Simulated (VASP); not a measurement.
# Zone-centre vibrations of BiTeBr

BiTeBr (space group P3m1, No. 156), with a = 4.347 Å and c = 7.163 Å. The modes were computed with PBE in VASP, at the computed lattice constants. Each line is drawn with a width of 4 cm⁻¹, chosen for the plot; the lines are those of transverse modes, and the longitudinal ones of polar modes lie higher.

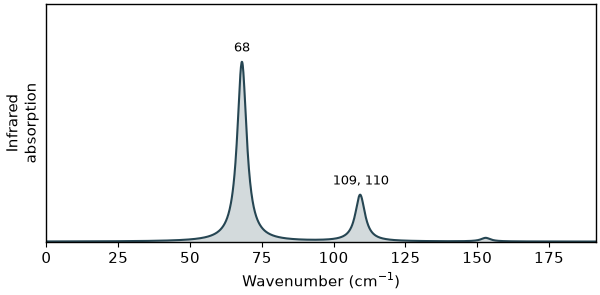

Of the 9 modes at the zone centre three are acoustic. The other 6 lie at four frequencies. In the infrared spectrum the mode at 68.1 cm⁻¹ stands out.

Its layers are held together partly by dispersion forces, which PBE leaves out, so spacings and soft modes between them are uncertain.

Cost of the run (VASP, DFPT phonons and dielectric response, PBE, BiTeBr, 3 atoms, k-mesh 6×6×4, cutoff 450 eV): 6.4 min of wall time on 2 MPI ranks of Intel Xeon 6975P-C (Granite Rapids), shared host.
